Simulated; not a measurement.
# Geometry relaxation, with input and output: C (part 1 of 2)

The run: geometry relaxation of C (P6₃/mmc, 8 atoms in the cell). Method and program: DFT, PBE, plane-wave PAW, default files, scalar-relativistic, frozen cores, no spin polarisation.

The structure derives from an entry of the Crystallography Open Database. Figures and captions count atoms from 1; the log counts them from 0 in places.

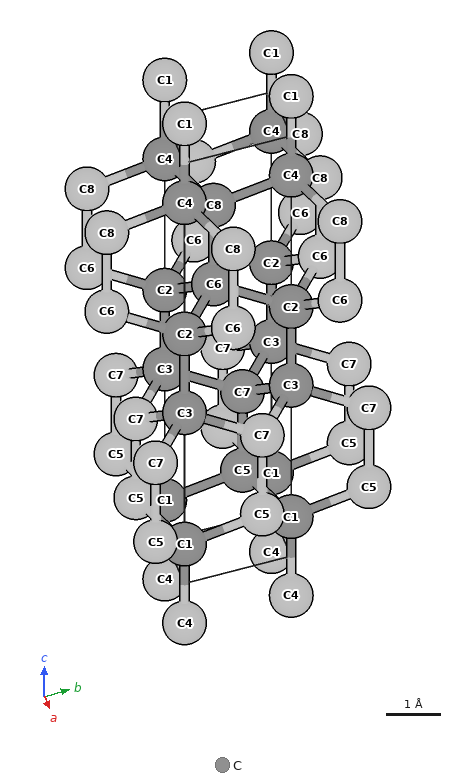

Fig. 1: The structure as given in the input (ball-and-stick view of the cell of the calculation, seen at an oblique angle; neighbours outside the cell are drawn fainter; atoms are numbered from 1 in the order of the input). Near neighbours in the crystal (not all of them lie inside the picture): C has 4 C at 1.54 Å.

### Input file
```yaml
crystal:
  lattice:
    - [2.5221, 0.0, 0.0]
    - [-1.26105, 2.1842026709, 0.0]
    - [0.0, 0.0, 8.2371]
  atoms:
    - { symbol: C, position: [0.0, 0.0, 0.09375] }
    - { symbol: C, position: [0.0, 0.0, 0.59375] }
    - { symbol: C, position: [0.0, 0.0, 0.40625] }
    - { symbol: C, position: [0.0, 0.0, 0.90625] }
    - { symbol: C, position: [0.3333333333, 0.6666666667, 0.15625] }
    - { symbol: C, position: [0.6666666667, 0.3333333333, 0.65625] }
    - { symbol: C, position: [0.3333333333, 0.6666666667, 0.34375] }
    - { symbol: C, position: [0.6666666667, 0.3333333333, 0.84375] }
kpoints:
  mp_grid: { grid: [12, 12, 4] }
scf:
  occupations: { method: fermi_dirac, width: 0.05 }
hamiltonian:
  xc: pbe
  pseudopotentials: { kind: paw, frozen_core: stored }
output:
  forces: true
  stress: true
  populations: true
  efg: {}
relax:
  f_tol: 0.02
  max_steps: 60
```

Hardware: 1 thread of AMD EPYC (Zen 5), 64 GiB of memory available, shared host.

Launched with:
```bash
dft run input.yaml --threads 1 --pin off --max-ram 3072MiB --backend cpu --events-out ev --progress --plain --runs-dir out
```

### Output
```
Warning: output.stress: scf.convergence.dr2_threshold = 1e-7 eV (the SCF's general default) is looser than the 8e-10 eV advised for a printed stress (1e-10 eV for each atom of the cell: 8). What an SCF threshold leaves in a stress goes as its square root, and in the free energy as the threshold itself, and one threshold admits the most on a small cell: of the crystals measured, under no hybrid functional and no lock of the moments, on runs that ended without the residual-converged pass, on stresses that held no estimate of that error, the worst erred by over 100 MPa in a component at 1e-7 eV an atom and by under 5 at 1e-10. Every solve of this run answers to scf.convergence.dr2_threshold, and the tensor of one is reported: a single SCF on the reported geometry and on this run's grids (its basis.xc_grid and basis.ecutrho_ratio typed), with scf.convergence.dr2_threshold at 8e-10 eV or tighter, prints it and tightens no other solve. Else set scf.convergence.dr2_threshold to 8e-10 eV or tighter. The threshold is an SCF's pass mark: one that does not reach it within its budget of iterations ends unconverged, or closes short of it on a stop that the run arms, and scf.convergence.dr2_threshold's page says what that costs each kind of run
Engine: dft, x86_64-unknown-linux-gnu
Pseudopotentials: kind: paw
Pseudopotential: C, paw, valence charge 4, recommended cutoff 420 eV (normal), C.paw
Functional definition: PBE
  parameter kappa = 0.804
  parameter beta = 0.06672455060314922
  exchange = pbe_x(kappa = kappa, mu = beta*pi^2/3)
  correlation = pbe_c(beta = beta)
Crystal: 8 atoms, lattice volume = 45.376 Å³
Basis set: ecut = 420 eV, 909 PW (Γ), exchange–correlation on 36×36×120 points (8 copies of the dense FFT grid, shifted against one another)
Bands: 24, of which v1, the nominal top of the filled ones, is band 16 counted from 1 (15 counted from 0)
Symmetry: 24 space group operations
Space group: P63/mmc (ITA 194), of the structure as read, at distance tolerance 3.6e-5 Å
k-points: 57 of 576
Non-local potential: C, projectors of the file, l = 0: 2, l = 1: 2, l = 2: 1
PAW form: soft (Blöchl's): semilocal exchange-correlation on the pseudo side does not see the compensation charge
PAW one-centre angular grid: C, 110 points (default); XC on 64 Gauss nodes
Initial density: superposition of atomic densities (neutral atoms: chi_scale 0, normalization atom), corrected by the library's trained network
Initial wavefunctions: pseudopotential atomic-orbital guess
Functional: x = pbe(κ = 0.804, μ = 0.2195149727645171), c = pbe(β = 0.06672455060314922)
SCF iter   1: F=—  HF=-2006.369852 eV  |F-HF|=—  |Δ(HF+E_count)|=         —  Δρ=3.15e-3  dr2=2.76e-3  ethr=1.77e-3  ⟨swp⟩=5.8  Hψ=6519  notcnv=0  defer=17
preconditioner: auto → none  [insulator: Δε(μ)=4.430 eV  Ē_g=17.027 eV  σ=0.050 eV  W_gap=1.00  n_scr=6 (ndim 8)  ℏωp=31.2 eV  f_vac=0.000  D(μ)=0.00/eV (n_scr^D=0)  ε∞_Penn≈4.4]
SCF iter   2: F=—  HF=-2006.369309 eV  |F-HF|=—  |Δ(HF+E_count)|=   5.43e-4  Δρ=1.34e-3  dr2=2.79e-4  ethr=8.61e-6  ⟨swp⟩=2.1  Hψ=2633  notcnv=0  defer=56
SCF iter   3: F=—  HF=-2006.369462 eV  |F-HF|=—  |Δ(HF+E_count)|=   1.52e-4  Δρ=4.76e-4  dr2=3.04e-5  ethr=8.73e-7  ⟨swp⟩=2.9  Hψ=2174  notcnv=0  defer=56
iter 4 did not close the SCF: its close was put off for the readings that it lacked (scf_convergence_deferred on its scf_iter line)
SCF iter   4: F=-2006.369497 eV  HF=-2006.369495 eV  |F-HF|=1.40e-6  |Δ(HF+E_count)|=   3.36e-5  Δρ=9.08e-5  dr2=9.22e-7  ethr=9.50e-8  ⟨swp⟩=2.6  Hψ=2184  notcnv=0  defer=56
iter 5 did not close the SCF: its close was put off for the readings that it lacked (scf_convergence_deferred on its scf_iter line)
SCF iter   5: F=-2006.369497 eV  HF=-2006.369497 eV  |F-HF|=9.93e-9  |Δ(HF+E_count)|=   1.48e-6  Δρ=7.33e-6  dr2=9.29e-9  ethr=2.88e-9  ⟨swp⟩=2.4  Hψ=2050  notcnv=0  defer=56
SCF iter   6: F=-2006.369497 eV  HF=-2006.369497 eV  |F-HF|=5.94e-10  |Δ(HF+E_count)|=   1.12e-8  Δρ=1.27e-6  dr2=2.80e-10  ethr=2.90e-11  ⟨swp⟩=1.0  Hψ=3729  notcnv=0
SCF 1 converged in 6 iterations: F = -2006.369497 eV  dr2 = 2.80e-10
  greatest PAW one-centre occupation: 0.645 electrons in one spin orbital (limit 2), on the C atom at site 7 (counted from 0), in its partial waves of l = 0
relax step   1: F+E_penalty+E_count = -2006.36949666 eV  Δ(F+E_penalty+E_count) = +0.000e0 eV  max|allowed force component| = 3.294e-1 eV/Å  Δτ_max = 0.0000 Å  (6 SCF iters, dr2 threshold 1.00e-5 eV, accepted)
Initial density: handed on by an earlier stage of this run
Initial wavefunctions: those handed on with the density
iter 1 solved again at ethr=5.54e-6 eV; its pass at ethr=3.10e-3 eV (dr2=1.77e-3 eV) is discarded
SCF iter   1: F=—  HF=-2006.376671 eV  |F-HF|=—  |Δ(HF+E_count)|=         —  Δρ=1.95e-3  dr2=1.78e-3  ethr=5.54e-6  ⟨swp⟩=1.0  Hψ=4118  notcnv=0  defer=136
preconditioner: auto → none  [insulator: Δε(μ)=4.443 eV  Ē_g=17.031 eV  σ=0.050 eV  W_gap=1.00  n_scr=6 (ndim 8)  ℏωp=31.2 eV  f_vac=0.000  D(μ)=0.00/eV (n_scr^D=0)  ε∞_Penn≈4.4]
SCF iter   2: F=—  HF=-2006.376237 eV  |F-HF|=—  |Δ(HF+E_count)|=   4.33e-4  Δρ=6.11e-4  dr2=9.00e-5  ethr=5.54e-6  ⟨swp⟩=2.0  Hψ=1789  notcnv=0  defer=136
SCF iter   3: F=—  HF=-2006.376234 eV  |F-HF|=—  |Δ(HF+E_count)|=   3.11e-6  Δρ=2.73e-4  dr2=1.42e-5  ethr=2.81e-7  ⟨swp⟩=1.9  Hψ=1918  notcnv=0  defer=136
iter 4 did not close the SCF: its close was put off for the readings that it lacked (scf_convergence_deferred on its scf_iter line)
SCF iter   4: F=-2006.376235 eV  HF=-2006.376235 eV  |F-HF|=3.82e-8  |Δ(HF+E_count)|=   1.28e-6  Δρ=2.16e-5  dr2=9.11e-8  ethr=4.44e-8  ⟨swp⟩=2.2  Hψ=1984  notcnv=0  defer=136
iter 5 did not close the SCF: its close was put off for the readings that it lacked (scf_convergence_deferred on its scf_iter line)
SCF iter   5: F=-2006.376235 eV  HF=-2006.376235 eV  |F-HF|=3.60e-9  |Δ(HF+E_count)|=   5.40e-8  Δρ=5.96e-6  dr2=5.04e-9  ethr=2.85e-10  ⟨swp⟩=2.5  Hψ=2195  notcnv=0  defer=136
SCF iter   6: F=-2006.376235 eV  HF=-2006.376235 eV  |F-HF|=9.32e-12  |Δ(HF+E_count)|=   4.15e-9  Δρ=2.67e-7  dr2=2.96e-11  ethr=1.58e-11  ⟨swp⟩=1.0  Hψ=3706  notcnv=0
SCF 2 converged in 6 iterations: F = -2006.376235 eV  dr2 = 2.96e-11
  greatest PAW one-centre occupation: 0.645 electrons in one spin orbital (limit 2), on the C atom at site 3 (counted from 0), in its partial waves of l = 0
relax step   2: F+E_penalty+E_count = -2006.37623548 eV  Δ(F+E_penalty+E_count) = -6.739e-3 eV  max|allowed force component| = 1.370e-1 eV/Å  Δτ_max = 0.0037 Å  (6 SCF iters, dr2 threshold 6.78e-6 eV, accepted)
SCF iter   1: F=—  HF=-2006.377910 eV  |F-HF|=—  |Δ(HF+E_count)|=         —  Δρ=1.43e-3  dr2=9.64e-4  ethr=2.94e-5  ⟨swp⟩=2.7  Hψ=3389  notcnv=0  defer=137
preconditioner: auto → none  [insulator: Δε(μ)=4.458 eV  Ē_g=17.034 eV  σ=0.050 eV  W_gap=1.00  n_scr=6 (ndim 8)  ℏωp=31.2 eV  f_vac=0.000  D(μ)=0.00/eV (n_scr^D=0)  ε∞_Penn≈4.4]
SCF iter   2: F=—  HF=-2006.377691 eV  |F-HF|=—  |Δ(HF+E_count)|=   2.19e-4  Δρ=4.36e-4  dr2=4.79e-5  ethr=3.01e-6  ⟨swp⟩=2.2  Hψ=2200  notcnv=0  defer=137
SCF iter   3: F=—  HF=-2006.377688 eV  |F-HF|=—  |Δ(HF+E_count)|=   3.24e-6  Δρ=2.08e-4  dr2=8.30e-6  ethr=1.50e-7  ⟨swp⟩=2.2  Hψ=1916  notcnv=0  defer=137
iter 4 did not close the SCF: its close was put off for the readings that it lacked (scf_convergence_deferred on its scf_iter line)
SCF iter   4: F=-2006.377689 eV  HF=-2006.377689 eV  |F-HF|=7.03e-9  |Δ(HF+E_count)|=   7.00e-7  Δρ=1.64e-5  dr2=6.77e-8  ethr=2.59e-8  ⟨swp⟩=2.2  Hψ=2059  notcnv=0  defer=137
iter 5 did not close the SCF: its close was put off for the readings that it lacked (scf_convergence_deferred on its scf_iter line)
SCF iter   5: F=-2006.377689 eV  HF=-2006.377689 eV  |F-HF|=2.20e-9  |Δ(HF+E_count)|=   2.06e-8  Δρ=4.55e-6  dr2=2.87e-9  ethr=2.12e-10  ⟨swp⟩=2.4  Hψ=2033  notcnv=0  defer=137
SCF iter   6: F=-2006.377689 eV  HF=-2006.377689 eV  |F-HF|=5.91e-12  |Δ(HF+E_count)|=   2.49e-9  Δρ=1.96e-7  dr2=5.04e-12  ethr=8.98e-12  ⟨swp⟩=1.0  Hψ=3649  notcnv=0
SCF 3 converged in 6 iterations: F = -2006.377689 eV  dr2 = 5.04e-12
relax step   3: F+E_penalty+E_count = -2006.37768885 eV  Δ(F+E_penalty+E_count) = -1.453e-3 eV  max|allowed force component| = 1.384e-3 eV/Å  Δτ_max = 0.0027 Å  (6 SCF iters, dr2 threshold 1.17e-6 eV, accepted)
iter 1 solved again at ethr=1.00e-12 eV; its pass at ethr=3.10e-3 eV (dr2=8.93e-11 eV) is discarded
SCF iter   1: F=—  HF=-2006.377674 eV  |F-HF|=—  |Δ(HF+E_count)|=         —  Δρ=9.62e-7  dr2=7.64e-11  ethr=1.00e-12  ⟨swp⟩=2.0  Hψ=4963  notcnv=0  defer=137
preconditioner: auto → none  [insulator: Δε(μ)=4.456 eV  Ē_g=17.034 eV  σ=0.050 eV  W_gap=1.00  n_scr=6 (ndim 8)  ℏωp=31.2 eV  f_vac=0.000  D(μ)=0.00/eV (n_scr^D=0)  ε∞_Penn≈4.4]
iter 2 did not close the SCF: its close was put off for the readings that it lacked (scf_convergence_deferred on its scf_iter line)
SCF iter   2: F=-2006.377689 eV  HF=-2006.377689 eV  |F-HF|=1.30e-10  |Δ(HF+E_count)|=   1.52e-5  Δρ=4.51e-7  dr2=1.79e-11  ethr=1.00e-12  ⟨swp⟩=3.0  Hψ=2986  notcnv=0  defer=137
iter 3 did not close the SCF: its close was put off for the readings that it lacked (scf_convergence_deferred on its scf_iter line)
SCF iter   3: F=-2006.377689 eV  HF=-2006.377689 eV  |F-HF|=5.96e-11  |Δ(HF+E_count)|=  7.57e-11  Δρ=3.01e-7  dr2=7.56e-12  ethr=1.00e-12  ⟨swp⟩=1.0  Hψ=1229  notcnv=0  defer=137
iter 4 did not close the SCF: its close was put off for the readings that it lacked (scf_convergence_deferred on its scf_iter line)
SCF iter   4: F=-2006.377689 eV  HF=-2006.377689 eV  |F-HF|=1.36e-12  |Δ(HF+E_count)|=  6.28e-11  Δρ=4.91e-8  dr2=2.65e-13  ethr=1.00e-12  ⟨swp⟩=1.0  Hψ=1229  notcnv=0  defer=137
iter 5 did not close the SCF: its close was put off for the readings that it lacked (scf_convergence_deferred on its scf_iter line)
SCF iter   5: F=-2006.377689 eV  HF=-2006.377689 eV  |F-HF|=2.27e-13  |Δ(HF+E_count)|=  1.14e-12  Δρ=1.68e-8  dr2=3.12e-14  ethr=1.00e-12  ⟨swp⟩=1.0  Hψ=1229  notcnv=0  defer=137
SCF iter   6: F=-2006.377689 eV  HF=-2006.377689 eV  |F-HF|=2.27e-13  |Δ(HF+E_count)|=  4.55e-13  Δρ=8.37e-9  dr2=8.45e-15  ethr=1.00e-12  ⟨swp⟩=1.0  Hψ=2825  notcnv=0
SCF 4 converged in 6 iterations: F = -2006.377689 eV  dr2 = 8.45e-15
relax step   4: F+E_penalty+E_count = -2006.37768885 eV  Δ(F+E_penalty+E_count) = -2.501e-12 eV  max|allowed force component| = 1.385e-3 eV/Å  Δτ_max = 0.0000 Å  (6 SCF iters, accepted)
```

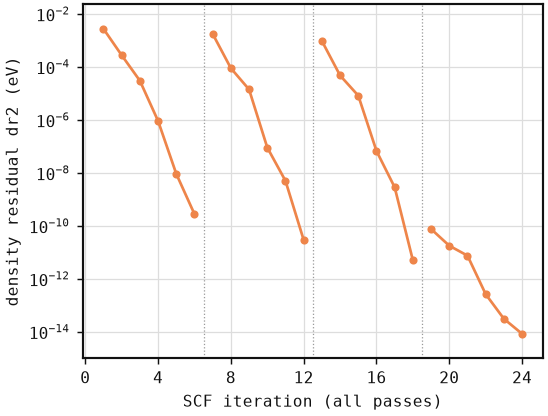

Fig. 2: Convergence of the self-consistent field: density residual dr2 against the SCF iteration. The dotted lines part the SCF passes of the relaxation: geometry steps, rejected trials and re-solves on a re-selected basis. The passes take 6, 6, 6 and 6 iterations.

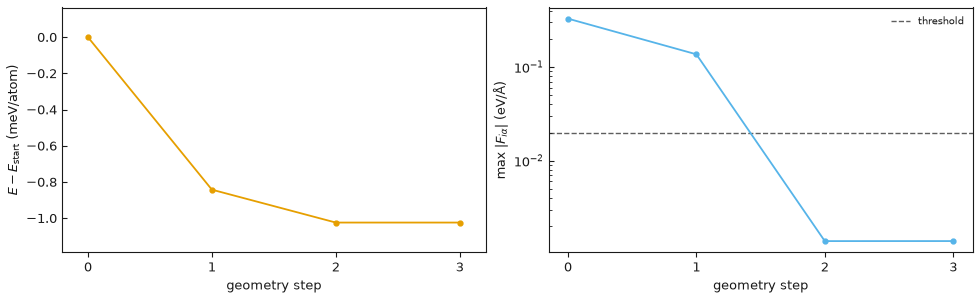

Fig. 3: Progress of the relaxation, step by step (the first geometry is step 0 here and step 1 in the log). The energy falls by 1.0 meV per atom in 3 geometry steps. The largest force component goes from 0.33 to 0.0014 eV/Å. The largest moves, 0.006 Å, are those of 8 atoms (C1, C2, C3, C4 and others). The cell stays as it was. Among the contacts that change: C5–C7 1.544 → 1.557 Å, C1–C4 1.544 → 1.532 Å. The space group stays P6_3/mmc (No. 194). (Atoms are counted from 1 in the order of the input.)

Time and hardware: the run behind this (8 atoms in its input) took 3.3 s (wall time) on one thread of AMD EPYC 9R45 (Zen 5). The machine was shared with other jobs. The program was a development build.
